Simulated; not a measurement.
# TiH+ (quintet): wB97M-V, B2PLYP over a scan of the distance Ti1–H2, def2-TZVPP

Aim: run TiH+ (quintet) with these functionals over a scan of the distance Ti1–H2, and hold them against the top wave-function level at the same points.

Method: def2-TZVPP, all electrons in the functionals, frozen cores in the correlation of double hybrids and RPA; program: unnamed code, Gaussian basis.

To be run: wB97M-V, B2PLYP, at 1.785 Å; 2.018 Å; 2.236 Å; 2.501 Å; 2.678 Å; 3.090 Å; 3.511 Å; 4.226 Å; 4.960 Å; 5.919 Å; 7.545 Å (not every functional at every point).

49 further runs of the same task are left out: 22 for a known fault of the program, 18 that didn't finish, 9 set aside as unsound or not needed.

## 1. The geometry

The geometry derives from a PBE0/def2-TZVP stationary point (not a proven minimum). One bond is set to the value named and the two fragments are kept rigid.

2 atoms, charge 1, spin multiplicity 5.

Atoms are counted from 1 here; the program's logs count them from 0.

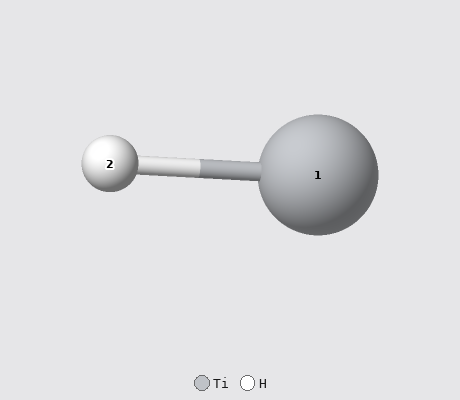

The structure; titanium light grey, hydrogen white; atoms are numbered from 1 in the order of the file.

Coordinates:

```xyz
2
charge 1, multiplicity 5
Ti    0.0000    0.0000    0.0000
H     0.0000    0.0000    2.2356
```

No dispersion term is added; wB97M-V holds VV10 nonlocal correlation.

The geometry shown and the zero of energy belong to the point 2.236 Å. The yardstick, FCI, and other wave-function levels (R restricted, U unrestricted, valence and pair active spaces) come from earlier runs.

## 2. wB97M-V, 1.785 Å

in.yaml reads:

```yaml
crystal:
  periodic: [false, false, false]
  atoms:
    - {symbol: Ti, position_ang: [0.000000, 0.000000, 0.000000]}
    - {symbol: H, position_ang: [0.000000, 0.000000, 1.785000]}
basis:
  gaussian: {orbitals: def2-TZVPP}
total_charge: 1
magnetization: {spin_polarized: true, initial_magnetization: 4}
hamiltonian: {xc: {name: wB97M-V}}
output: {orbitals: {seedname: orbitals}}
```

Launch:

```bash
dft run in.yaml --threads 1 --pin off --events-out ev --progress --plain --max-ram 2393MiB
```

Standard output, cut to the lines that bear on the results:

```text
Functional definition: wB97M-V
  name "wB97M-V"
  cite "Mardirossian & Head-Gordon, J. Chem. Phys. 144, 214110 (2016) doi:10.1063/1.4952647"
  cite "Becke, J. Chem. Phys. 107, 8554 (1997) doi:10.1063/1.475007"
  cite "Vydrov & Van Voorhis, J. Chem. Phys. 133, 244103 (2010) doi:10.1063/1.3521275"
  # Of w^i u^j: cxij and so on, Table III.
[...]
  gx(w, u) = 1 - cx + cx01*u + cx10*w
  gss(w, u) = css00 + css04*u^4 + css10*w + css20*w^2 + css43*w^4*u^3
  gos(w, u) = cos00 + cos10*w + (cos20 + cos21*u)*w^2 + (cos60 + cos61*u)*w^6
[...]
      + integral(e_c_pw_mod_opposite_spin*gos(b97_w_opposite, b97_u_opposite)) + vv10(b, c)
523 factors; their error is unknown
101 factors; integrals over basis functions are off by at most 1.7e-4 eV
[...]
mean field -23117.46992606 eV, -849.5513501987 hartree, gradient 1.8e-6 eV, S^2 6.000420; 2 other end points of the search recorded, 0 dependent functions left out
reference -23117.46996968 eV, -849.5513518017 hartree; 13, 9 occupied and 65, 69 virtual orbitals, 523 factors
Total energy: -23117.46996968 eV, -849.5513518017 hartree
```

Run time: 35 s. Hardware: 1 thread of Arm Neoverse V1, shared host.

From the report: ⟨S²⟩ of the determinant 6.000 (pure quintet: 6.00).

## 3. wB97M-V, 2.018 Å

Edit in.yaml of step 2 so:

```diff
@@ -4,3 +4,3 @@
     - {symbol: Ti, position_ang: [0.000000, 0.000000, 0.000000]}
-    - {symbol: H, position_ang: [0.000000, 0.000000, 1.785000]}
+    - {symbol: H, position_ang: [0.000000, 0.000000, 2.018000]}
 basis:
```

Same command.

Standard output, cut to the lines that bear on the results:

```text
Functional definition: wB97M-V
  name "wB97M-V"
  cite "Mardirossian & Head-Gordon, J. Chem. Phys. 144, 214110 (2016) doi:10.1063/1.4952647"
  cite "Becke, J. Chem. Phys. 107, 8554 (1997) doi:10.1063/1.475007"
  cite "Vydrov & Van Voorhis, J. Chem. Phys. 133, 244103 (2010) doi:10.1063/1.3521275"
  # Of w^i u^j: cxij and so on, Table III.
[...]
  gx(w, u) = 1 - cx + cx01*u + cx10*w
  gss(w, u) = css00 + css04*u^4 + css10*w + css20*w^2 + css43*w^4*u^3
  gos(w, u) = cos00 + cos10*w + (cos20 + cos21*u)*w^2 + (cos60 + cos61*u)*w^6
[...]
      + integral(e_c_pw_mod_opposite_spin*gos(b97_w_opposite, b97_u_opposite)) + vv10(b, c)
523 factors; their error is unknown
101 factors; integrals over basis functions are off by at most 1.7e-4 eV
[...]
mean field -23117.70291275 eV, -849.5599123017 hartree, gradient 6.0e-6 eV, S^2 6.000416; 2 other end points of the search recorded, 0 dependent functions left out
reference -23117.70295569 eV, -849.5599138796 hartree; 13, 9 occupied and 65, 69 virtual orbitals, 523 factors
Total energy: -23117.70295569 eV, -849.5599138796 hartree
```

Run time: 36 s. Hardware: 1 thread of Arm Neoverse V1, shared host.

From the report: ⟨S²⟩ of the determinant 6.000 (pure quintet: 6.00).

## 4. wB97M-V, 2.236 Å

Edit in.yaml of step 3 so:

```diff
@@ -4,3 +4,3 @@
     - {symbol: Ti, position_ang: [0.000000, 0.000000, 0.000000]}
-    - {symbol: H, position_ang: [0.000000, 0.000000, 2.018000]}
+    - {symbol: H, position_ang: [0.000000, 0.000000, 2.235600]}
 basis:
```

The command is unchanged.

Standard output, cut to the lines that bear on the results:

```text
Functional definition: wB97M-V
  name "wB97M-V"
  cite "Mardirossian & Head-Gordon, J. Chem. Phys. 144, 214110 (2016) doi:10.1063/1.4952647"
  cite "Becke, J. Chem. Phys. 107, 8554 (1997) doi:10.1063/1.475007"
  cite "Vydrov & Van Voorhis, J. Chem. Phys. 133, 244103 (2010) doi:10.1063/1.3521275"
  # Of w^i u^j: cxij and so on, Table III.
[...]
  gx(w, u) = 1 - cx + cx01*u + cx10*w
  gss(w, u) = css00 + css04*u^4 + css10*w + css20*w^2 + css43*w^4*u^3
  gos(w, u) = cos00 + cos10*w + (cos20 + cos21*u)*w^2 + (cos60 + cos61*u)*w^6
[...]
      + integral(e_c_pw_mod_opposite_spin*gos(b97_w_opposite, b97_u_opposite)) + vv10(b, c)
523 factors; their error is unknown
101 factors; integrals over basis functions are off by at most 1.7e-4 eV
[...]
mean field -23117.76134154 eV, -849.5620595202 hartree, gradient 5.2e-6 eV, S^2 6.000465; 7 other end points of the search recorded, 0 dependent functions left out
reference -23117.76138468 eV, -849.5620611054 hartree; 13, 9 occupied and 65, 69 virtual orbitals, 523 factors
Total energy: -23117.76138468 eV, -849.5620611054 hartree
```

Run time: 2.1 min. Hardware: 1 thread of Arm Neoverse V1, shared host.

From the report: ⟨S²⟩ of the determinant 6.000 (pure quintet: 6.00).

## 5. wB97M-V, 2.501 Å

in.yaml reads:

```yaml
crystal:
  periodic: [false, false, false]
  atoms:
    - {symbol: Ti, position_ang: [0.000000, 0.000000, 0.000000]}
    - {symbol: H, position_ang: [0.000000, 0.000000, 2.501000]}
basis:
  gaussian: {orbitals: def2-TZVPP}
total_charge: 1
magnetization: {spin_polarized: true, initial_magnetization: 4}
hamiltonian: {xc: {name: wB97M-V}}
output: {forces: true, orbitals: {seedname: orbitals}}
```

Launched as before.

Standard output, cut to the lines that bear on the results:

```text
Functional definition: wB97M-V
  name "wB97M-V"
  cite "Mardirossian & Head-Gordon, J. Chem. Phys. 144, 214110 (2016) doi:10.1063/1.4952647"
  cite "Becke, J. Chem. Phys. 107, 8554 (1997) doi:10.1063/1.475007"
  cite "Vydrov & Van Voorhis, J. Chem. Phys. 133, 244103 (2010) doi:10.1063/1.3521275"
  # Of w^i u^j: cxij and so on, Table III.
[...]
  gx(w, u) = 1 - cx + cx01*u + cx10*w
  gss(w, u) = css00 + css04*u^4 + css10*w + css20*w^2 + css43*w^4*u^3
  gos(w, u) = cos00 + cos10*w + (cos20 + cos21*u)*w^2 + (cos60 + cos61*u)*w^6
[...]
      + integral(e_c_pw_mod_opposite_spin*gos(b97_w_opposite, b97_u_opposite)) + vv10(b, c)
523 factors; their error is unknown
100 factors; integrals over basis functions are off by at most 1.7e-4 eV
[...]
mean field -23117.75778695 eV, -849.5619288915 hartree, gradient 2.6e-8 eV, S^2 6.000504; 8 other end points of the search recorded, 0 dependent functions left out
[...]
reference -23117.75783046 eV, -849.5619304902 hartree; 13, 9 occupied and 65, 69 virtual orbitals, 523 factors
Total energy: -23117.75783046 eV, -849.5619304902 hartree
Atom 0 at     0.000000     0.000000     0.000000 Å, force    -0.000000    -0.000000     0.085076 eV/Å
Atom 1 at     0.000000     0.000000     2.501000 Å, force     0.000000     0.000000    -0.085076 eV/Å
Dipole moment:     0.000047     0.004697     0.033014 e Å
```

Run time: 1.8 min. Hardware: 1 thread of Arm Neoverse V1, shared host.

From the report: ⟨S²⟩ of the determinant 6.001 (pure quintet: 6.00).

From 2.236 Å: +0.004 eV.

## 6. wB97M-V, 2.678 Å

in.yaml reads:

```yaml
crystal:
  periodic: [false, false, false]
  atoms:
    - {symbol: Ti, position_ang: [0.000000, 0.000000, 0.000000]}
    - {symbol: H, position_ang: [0.000000, 0.000000, 2.678000]}
basis:
  gaussian: {orbitals: def2-TZVPP}
total_charge: 1
magnetization: {spin_polarized: true, initial_magnetization: 4}
hamiltonian: {xc: {name: wB97M-V}}
output: {orbitals: {seedname: orbitals}}
```

Same command.

Standard output, cut to the lines that bear on the results:

```text
Functional definition: wB97M-V
  name "wB97M-V"
  cite "Mardirossian & Head-Gordon, J. Chem. Phys. 144, 214110 (2016) doi:10.1063/1.4952647"
  cite "Becke, J. Chem. Phys. 107, 8554 (1997) doi:10.1063/1.475007"
  cite "Vydrov & Van Voorhis, J. Chem. Phys. 133, 244103 (2010) doi:10.1063/1.3521275"
  # Of w^i u^j: cxij and so on, Table III.
[...]
  gx(w, u) = 1 - cx + cx01*u + cx10*w
  gss(w, u) = css00 + css04*u^4 + css10*w + css20*w^2 + css43*w^4*u^3
  gos(w, u) = cos00 + cos10*w + (cos20 + cos21*u)*w^2 + (cos60 + cos61*u)*w^6
[...]
      + integral(e_c_pw_mod_opposite_spin*gos(b97_w_opposite, b97_u_opposite)) + vv10(b, c)
523 factors; their error is unknown
100 factors; integrals over basis functions are off by at most 1.7e-4 eV
[...]
mean field -23117.73887501 eV, -849.5612338905 hartree, gradient 6.0e-6 eV, S^2 6.000517; 7 other end points of the search recorded, 0 dependent functions left out
reference -23117.73891886 eV, -849.5612355018 hartree; 13, 9 occupied and 65, 69 virtual orbitals, 523 factors
Total energy: -23117.73891886 eV, -849.5612355018 hartree
```

Wall time 82 s (1 thread of Arm Neoverse V1, shared host).

From the report: ⟨S²⟩ of the determinant 6.001 (pure quintet: 6.00).

From 2.236 Å: +0.022 eV.

## 7. wB97M-V, 3.090 Å

Edit in.yaml of step 6 so:

```diff
@@ -4,3 +4,3 @@
     - {symbol: Ti, position_ang: [0.000000, 0.000000, 0.000000]}
-    - {symbol: H, position_ang: [0.000000, 0.000000, 2.678000]}
+    - {symbol: H, position_ang: [0.000000, 0.000000, 3.090000]}
 basis:
```

Same command.

Standard output, cut to the lines that bear on the results:

```text
Functional definition: wB97M-V
  name "wB97M-V"
  cite "Mardirossian & Head-Gordon, J. Chem. Phys. 144, 214110 (2016) doi:10.1063/1.4952647"
  cite "Becke, J. Chem. Phys. 107, 8554 (1997) doi:10.1063/1.475007"
  cite "Vydrov & Van Voorhis, J. Chem. Phys. 133, 244103 (2010) doi:10.1063/1.3521275"
  # Of w^i u^j: cxij and so on, Table III.
[...]
  gx(w, u) = 1 - cx + cx01*u + cx10*w
  gss(w, u) = css00 + css04*u^4 + css10*w + css20*w^2 + css43*w^4*u^3
  gos(w, u) = cos00 + cos10*w + (cos20 + cos21*u)*w^2 + (cos60 + cos61*u)*w^6
[...]
      + integral(e_c_pw_mod_opposite_spin*gos(b97_w_opposite, b97_u_opposite)) + vv10(b, c)
523 factors; their error is unknown
100 factors; integrals over basis functions are off by at most 1.8e-4 eV
[...]
mean field -23117.68579570 eV, -849.5592832619 hartree, gradient 6.7e-6 eV, S^2 6.000530; 9 other end points of the search recorded, 0 dependent functions left out
reference -23117.68584072 eV, -849.5592849161 hartree; 13, 9 occupied and 65, 69 virtual orbitals, 523 factors
Total energy: -23117.68584072 eV, -849.5592849161 hartree
```

Run time: 2.7 min. Hardware: 1 thread of Arm Neoverse V1, shared host.

From the report: ⟨S²⟩ of the determinant 6.001 (pure quintet: 6.00).

From 2.236 Å: +0.076 eV.

## 8. wB97M-V, 3.511 Å

Edit in.yaml of step 7 so:

```diff
@@ -4,3 +4,3 @@
     - {symbol: Ti, position_ang: [0.000000, 0.000000, 0.000000]}
-    - {symbol: H, position_ang: [0.000000, 0.000000, 3.090000]}
+    - {symbol: H, position_ang: [0.000000, 0.000000, 3.511000]}
 basis:
```

Same command.

Standard output, cut to the lines that bear on the results:

```text
Functional definition: wB97M-V
  name "wB97M-V"
  cite "Mardirossian & Head-Gordon, J. Chem. Phys. 144, 214110 (2016) doi:10.1063/1.4952647"
  cite "Becke, J. Chem. Phys. 107, 8554 (1997) doi:10.1063/1.475007"
  cite "Vydrov & Van Voorhis, J. Chem. Phys. 133, 244103 (2010) doi:10.1063/1.3521275"
  # Of w^i u^j: cxij and so on, Table III.
[...]
  gx(w, u) = 1 - cx + cx01*u + cx10*w
  gss(w, u) = css00 + css04*u^4 + css10*w + css20*w^2 + css43*w^4*u^3
  gos(w, u) = cos00 + cos10*w + (cos20 + cos21*u)*w^2 + (cos60 + cos61*u)*w^6
[...]
      + integral(e_c_pw_mod_opposite_spin*gos(b97_w_opposite, b97_u_opposite)) + vv10(b, c)
523 factors; their error is unknown
101 factors; integrals over basis functions are off by at most 1.8e-4 eV
[...]
mean field -23117.64145601 eV, -849.5576538081 hartree, gradient 8.5e-6 eV, S^2 6.000531; 8 other end points of the search recorded, 0 dependent functions left out
reference -23117.64150292 eV, -849.5576555320 hartree; 13, 9 occupied and 65, 69 virtual orbitals, 523 factors
Total energy: -23117.64150292 eV, -849.5576555320 hartree
```

It took 2.5 min on 1 thread of Arm Neoverse V1, shared host.

From the report: ⟨S²⟩ of the determinant 6.001 (pure quintet: 6.00).

From 2.236 Å: +0.120 eV.

## 9. wB97M-V, 4.226 Å

in.yaml reads:

```yaml
crystal:
  periodic: [false, false, false]
  atoms:
    - {symbol: Ti, position_ang: [0.000000, 0.000000, 0.000000]}
    - {symbol: H, position_ang: [0.000000, 0.000000, 4.226000]}
basis:
  gaussian: {orbitals: def2-TZVPP}
total_charge: 1
magnetization: {spin_polarized: true, initial_magnetization: 4}
hamiltonian: {xc: {name: wB97M-V}}
output: {forces: true, orbitals: {seedname: orbitals}}
```

Launched as before.

Standard output, cut to the lines that bear on the results:

```text
Functional definition: wB97M-V
  name "wB97M-V"
  cite "Mardirossian & Head-Gordon, J. Chem. Phys. 144, 214110 (2016) doi:10.1063/1.4952647"
  cite "Becke, J. Chem. Phys. 107, 8554 (1997) doi:10.1063/1.475007"
  cite "Vydrov & Van Voorhis, J. Chem. Phys. 133, 244103 (2010) doi:10.1063/1.3521275"
  # Of w^i u^j: cxij and so on, Table III.
[...]
  gx(w, u) = 1 - cx + cx01*u + cx10*w
  gss(w, u) = css00 + css04*u^4 + css10*w + css20*w^2 + css43*w^4*u^3
  gos(w, u) = cos00 + cos10*w + (cos20 + cos21*u)*w^2 + (cos60 + cos61*u)*w^6
[...]
      + integral(e_c_pw_mod_opposite_spin*gos(b97_w_opposite, b97_u_opposite)) + vv10(b, c)
523 factors; their error is unknown
101 factors; integrals over basis functions are off by at most 2.5e-4 eV
[...]
mean field -23117.60604604 eV, -849.5563525158 hartree, gradient 6.1e-8 eV, S^2 6.000549; 8 other end points of the search recorded, 0 dependent functions left out
[...]
reference -23117.60609432 eV, -849.5563542900 hartree; 13, 9 occupied and 65, 69 virtual orbitals, 523 factors
Total energy: -23117.60609432 eV, -849.5563542900 hartree
Atom 0 at     0.000000     0.000000     0.000000 Å, force     0.000000     0.000000     0.030844 eV/Å
Atom 1 at     0.000000     0.000000     4.226000 Å, force    -0.000000    -0.000000    -0.030844 eV/Å
Dipole moment:     0.000000     0.000647    -0.129103 e Å
```

Wall time 3.4 min (1 thread of Arm Neoverse V1, shared host).

From the report: ⟨S²⟩ of the determinant 6.001 (pure quintet: 6.00).

From 2.236 Å: +0.155 eV.

## 10. wB97M-V, 4.960 Å

Edit in.yaml of step 9 so:

```diff
@@ -4,3 +4,3 @@
     - {symbol: Ti, position_ang: [0.000000, 0.000000, 0.000000]}
-    - {symbol: H, position_ang: [0.000000, 0.000000, 4.226000]}
+    - {symbol: H, position_ang: [0.000000, 0.000000, 4.960000]}
 basis:
```

The command is unchanged.

Standard output, cut to the lines that bear on the results:

```text
Functional definition: wB97M-V
  name "wB97M-V"
  cite "Mardirossian & Head-Gordon, J. Chem. Phys. 144, 214110 (2016) doi:10.1063/1.4952647"
  cite "Becke, J. Chem. Phys. 107, 8554 (1997) doi:10.1063/1.475007"
  cite "Vydrov & Van Voorhis, J. Chem. Phys. 133, 244103 (2010) doi:10.1063/1.3521275"
  # Of w^i u^j: cxij and so on, Table III.
[...]
  gx(w, u) = 1 - cx + cx01*u + cx10*w
  gss(w, u) = css00 + css04*u^4 + css10*w + css20*w^2 + css43*w^4*u^3
  gos(w, u) = cos00 + cos10*w + (cos20 + cos21*u)*w^2 + (cos60 + cos61*u)*w^6
[...]
      + integral(e_c_pw_mod_opposite_spin*gos(b97_w_opposite, b97_u_opposite)) + vv10(b, c)
523 factors; their error is unknown
102 factors; integrals over basis functions are off by at most 3.7e-4 eV
[...]
mean field -23117.59006806 eV, -849.5557653360 hartree, gradient 2.4e-10 eV, S^2 6.000552; 8 other end points of the search recorded, 0 dependent functions left out
[...]
reference -23117.59011852 eV, -849.5557671901 hartree; 13, 9 occupied and 65, 69 virtual orbitals, 523 factors
Total energy: -23117.59011852 eV, -849.5557671901 hartree
Atom 0 at     0.000000     0.000000     0.000000 Å, force     0.000000    -0.000000     0.014899 eV/Å
Atom 1 at     0.000000     0.000000     4.960000 Å, force    -0.000000     0.000000    -0.014899 eV/Å
Dipole moment:     0.000001    -0.000166    -0.186652 e Å
```

It took 6.3 min on 1 thread of Arm Neoverse V1, shared host.

From the report: ⟨S²⟩ of the determinant 6.001 (pure quintet: 6.00).

From 2.236 Å: +0.171 eV.

## 11. wB97M-V, 5.919 Å

in.yaml reads:

```yaml
crystal:
  periodic: [false, false, false]
  atoms:
    - {symbol: Ti, position_ang: [0.000000, 0.000000, 0.000000]}
    - {symbol: H, position_ang: [0.000000, 0.000000, 5.919000]}
basis:
  gaussian: {orbitals: def2-TZVPP}
total_charge: 1
magnetization: {spin_polarized: true, initial_magnetization: 4}
hamiltonian: {xc: {name: wB97M-V}}
output: {orbitals: {seedname: orbitals}}
```

The command is unchanged.

Standard output, cut to the lines that bear on the results:

```text
Functional definition: wB97M-V
  name "wB97M-V"
  cite "Mardirossian & Head-Gordon, J. Chem. Phys. 144, 214110 (2016) doi:10.1063/1.4952647"
  cite "Becke, J. Chem. Phys. 107, 8554 (1997) doi:10.1063/1.475007"
  cite "Vydrov & Van Voorhis, J. Chem. Phys. 133, 244103 (2010) doi:10.1063/1.3521275"
  # Of w^i u^j: cxij and so on, Table III.
[...]
  gx(w, u) = 1 - cx + cx01*u + cx10*w
  gss(w, u) = css00 + css04*u^4 + css10*w + css20*w^2 + css43*w^4*u^3
  gos(w, u) = cos00 + cos10*w + (cos20 + cos21*u)*w^2 + (cos60 + cos61*u)*w^6
[...]
      + integral(e_c_pw_mod_opposite_spin*gos(b97_w_opposite, b97_u_opposite)) + vv10(b, c)
523 factors; their error is unknown
102 factors; integrals over basis functions are off by at most 7.6e-4 eV
[...]
mean field -23117.58083330 eV, -849.5554259647 hartree, gradient 7.8e-6 eV, S^2 6.000553; 8 other end points of the search recorded, 0 dependent functions left out
reference -23117.58088671 eV, -849.5554279274 hartree; 13, 9 occupied and 65, 69 virtual orbitals, 523 factors
Total energy: -23117.58088671 eV, -849.5554279274 hartree
```

Run time: 6.7 min. Hardware: 1 thread of Arm Neoverse V1, shared host.

From the report: ⟨S²⟩ of the determinant 6.001 (pure quintet: 6.00).

From 2.236 Å: +0.180 eV.

## 12. B2PLYP, 1.785 Å

in.yaml reads:

```yaml
crystal:
  periodic: [false, false, false]
  atoms:
    - {symbol: Ti, position_ang: [0.000000, 0.000000, 0.000000]}
    - {symbol: H, position_ang: [0.000000, 0.000000, 1.785000]}
basis:
  gaussian: {orbitals: def2-TZVPP}
total_charge: 1
magnetization: {spin_polarized: true, initial_magnetization: 4}
hamiltonian: {xc: {name: B2PLYP}}
correlation: {electrons: outside_noble_gas}
```

Launched as before.

Standard output, cut to the lines that bear on the results:

```text
Functional definition: B2PLYP
  name "B2PLYP"
  cite "Grimme, J. Chem. Phys. 124, 034108 (2006) doi:10.1063/1.2148954"
  cite "Becke, Phys. Rev. A 38, 3098 (1988) doi:10.1103/PhysRevA.38.3098"
  cite "Lee, Yang & Parr, Phys. Rev. B 37, 785 (1988) doi:10.1103/PhysRevB.37.785"
[...]
510 factors; integrals over basis functions are off by at most 1.1e-3 eV
[...]
mean field -23112.06683463 eV, -849.3527902509 hartree, gradient 2.6e-6 eV, S^2 6.001069; 6 other end points of the search recorded, 0 dependent functions left out
9 core orbitals not correlated: weight in the atoms' cores, before any rotation towards them, 0.999 or more for the frozen orbitals, at most 0.001 for the correlated occupied ones
reference -23112.06696811 eV, -849.3527951564 hartree; 4, 0 occupied and 65, 69 virtual orbitals, 510 factors
second order -0.88946309 eV of doubles, -0.00000000 eV of singles
Total energy: -23112.30712314 eV, -849.3616206911 hartree
```

It took 14 s on 1 thread of Arm Neoverse V1, shared host.

From the report: ⟨S²⟩ of the determinant 6.001 (pure quintet: 6.00).

## 13. B2PLYP, 2.018 Å

Edit in.yaml of step 12 so:

```diff
@@ -4,3 +4,3 @@
     - {symbol: Ti, position_ang: [0.000000, 0.000000, 0.000000]}
-    - {symbol: H, position_ang: [0.000000, 0.000000, 1.785000]}
+    - {symbol: H, position_ang: [0.000000, 0.000000, 2.018000]}
 basis:
```

Same command.

Standard output, cut to the lines that bear on the results:

```text
Functional definition: B2PLYP
  name "B2PLYP"
  cite "Grimme, J. Chem. Phys. 124, 034108 (2006) doi:10.1063/1.2148954"
  cite "Becke, Phys. Rev. A 38, 3098 (1988) doi:10.1103/PhysRevA.38.3098"
  cite "Lee, Yang & Parr, Phys. Rev. B 37, 785 (1988) doi:10.1103/PhysRevB.37.785"
[...]
508 factors; integrals over basis functions are off by at most 1.2e-3 eV
[...]
mean field -23112.32089360 eV, -849.3621267461 hartree, gradient 2.9e-6 eV, S^2 6.001079; 6 other end points of the search recorded, 0 dependent functions left out
9 core orbitals not correlated: weight in the atoms' cores, before any rotation towards them, 0.999 or more for the frozen orbitals, at most 0.000 for the correlated occupied ones
reference -23112.32102944 eV, -849.3621317380 hartree; 4, 0 occupied and 65, 69 virtual orbitals, 508 factors
second order -0.82816785 eV of doubles, -0.00000000 eV of singles
Total energy: -23112.54463476 eV, -849.3703490820 hartree
```

Run time: 14 s. Hardware: 1 thread of Arm Neoverse V1, shared host.

From the report: ⟨S²⟩ of the determinant 6.001 (pure quintet: 6.00).

(Continued in part 2 of 2.)
